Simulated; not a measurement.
C₂H₄BF: single-point calculation

- system: C₂H₄BF
- method: RKS PBE0-D4/def2-TZVPP

The geometry is a minimum found at another level. The geometry comes from this level: PBE0-D4/def2-TZVP.

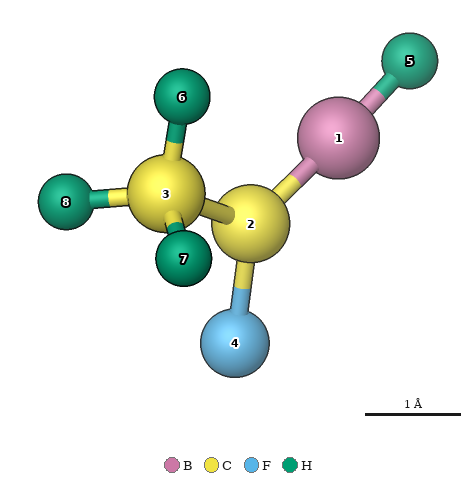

The input geometry (ball-and-stick view, seen at a tilt; atoms are numbered from 1 in the order of the input). Bond lengths as drawn: B–C 1.40 Å, B–H 1.17 Å, C–C 1.49 Å, C–F 1.36 Å and C–H 1.09 Å.

Input file:
```yaml
crystal:
  periodic: [false, false, false]
  atoms:
    - {symbol: B, position_ang: [-1.357480, 0.764674, -0.387954]}
    - {symbol: C, position_ang: [-0.189265, 0.021703, -0.583186]}
    - {symbol: C, position_ang: [0.733967, -0.364606, 0.514122]}
    - {symbol: F, position_ang: [0.208484, -0.416515, -1.804177]}
    - {symbol: H, position_ang: [-2.319387, 1.390026, -0.142567]}
    - {symbol: H, position_ang: [0.373700, 0.009017, 1.476350]}
    - {symbol: H, position_ang: [1.732931, 0.049833, 0.343169]}
    - {symbol: H, position_ang: [0.817061, -1.454142, 0.584254]}
basis:
  gaussian: {orbitals: def2-TZVPP}
hamiltonian: {xc: pbe0, dispersion: d4}
output: {orbitals: {seedname: orbitals}}
```

Run on 2 threads of Arm Neoverse V1, 23 GiB of memory available, shared host.

Command:
```bash
dft run in.yaml --threads 2 --pin off --events-out ev --progress --plain --max-ram 4352MiB
```

Log:
```
Functional definition: PBE0
  name "PBE0"
  cite "Adamo & Barone, J. Chem. Phys. 110, 6158 (1999) doi:10.1063/1.478522"
  cite "Perdew, Burke & Ernzerhof, Phys. Rev. Lett. 77, 3865 (1996) doi:10.1103/PhysRevLett.77.3865"
  parent pbe
  parameter a = 0.25
  parameter kappa = 0.804
  parameter beta = 0.06672455060314922
  exchange = (1 - a)*pbe_x(kappa = kappa, mu = beta*pi^2/3) + a*exact_x
  correlation = pbe_c(beta = beta)
921 factors; their error is unknown
mean field evaluation 1: about -5519.8986 eV, gradient 5.0e1 eV
mean field evaluation 2: about -5514.3420 eV, gradient 6.6e1 eV
mean field evaluation 4: about -5525.6996 eV, gradient 3.7e0 eV
mean field evaluation 8: about -5525.7295 eV, gradient 8.2e-2 eV
mean field evaluation 16: about -5525.7338 eV, gradient 5.6e-5 eV
mean field -5525.73378004 eV, -203.0669709396 hartree, gradient 5.6e-5 eV, S^2 0.000000; 0 other end points of the search recorded, 0 dependent functions left out
reference -5525.73381027 eV, -203.0669720506 hartree; 15, 15 occupied and 165, 165 virtual orbitals, 921 factors
Total energy: -5525.82942653 eV, -203.0704858833 hartree
```

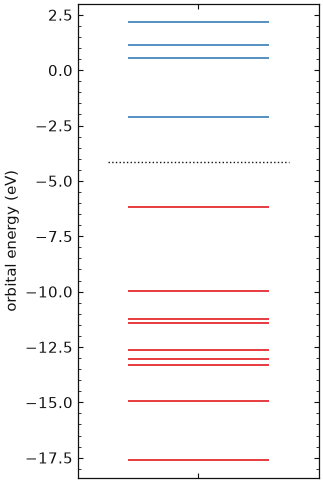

Orbital energies near the frontier; the dotted line parts filled from empty levels, and levels within 0.02 eV of each other stand side by side. Highest filled −6.18 eV, lowest empty −2.09 eV, 4.09 eV apart.

Summary:

| quantity | value |
| --- | --- |
| outcome | converged |
| total energy | −5525.8294 eV |
| mean-field energy | −5525.7338 eV |
| dispersion energy | −0.0956 eV |
| SCF solution under orbital rotations | stable |
| HOMO | −6.18 eV |
| LUMO | −2.09 eV |
| wall time | 2.3 s (CPU time 4.3 s) |
| peak memory | 0.31 GiB |
